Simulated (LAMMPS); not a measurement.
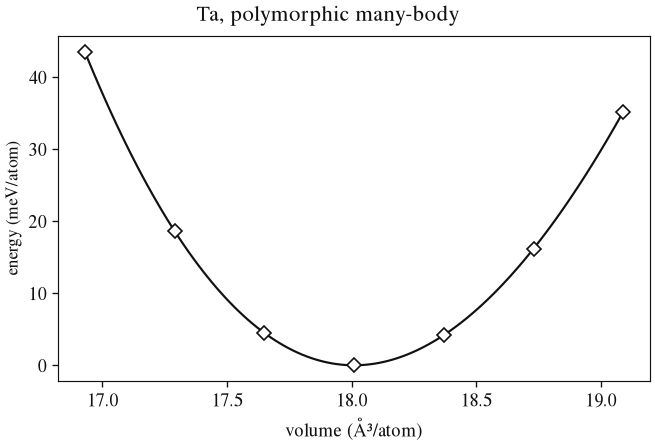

Plotted: energy against volume for Ta, space group Im-3m (No. 229).

Cell as given: a = 2.860 Å, b = 2.860 Å, c = 2.860 Å, α = 109.47°, β = 109.47°, γ = 109.47°; 1 atom.

How it was computed, with LAMMPS 22 Jul 2025 update 4: interatomic potential or force field; energies at scaled volumes of the given cell, shape and fractions fixed unless a setting frees them, counted from the fit's minimum, third-order Birch-Murnaghan fit.

- method: polymorphic many-body
- potentials: CuTa_eam.poly

Q: Give the fitted equation-of-state parameters.

A: A third-order Birch–Murnaghan fit gives V0 = 18.01 Å³/atom, B0 = 193 GPa and B′ = 4.3.

Time and hardware: a run of the LAMMPS calculation behind this took 0.26 s of wall time on one thread of AMD EPYC 9R14 (Zen 4). Command: `lmp -in in.lammps -log none -nocite`. The host was shared with other jobs, which can slow a run.
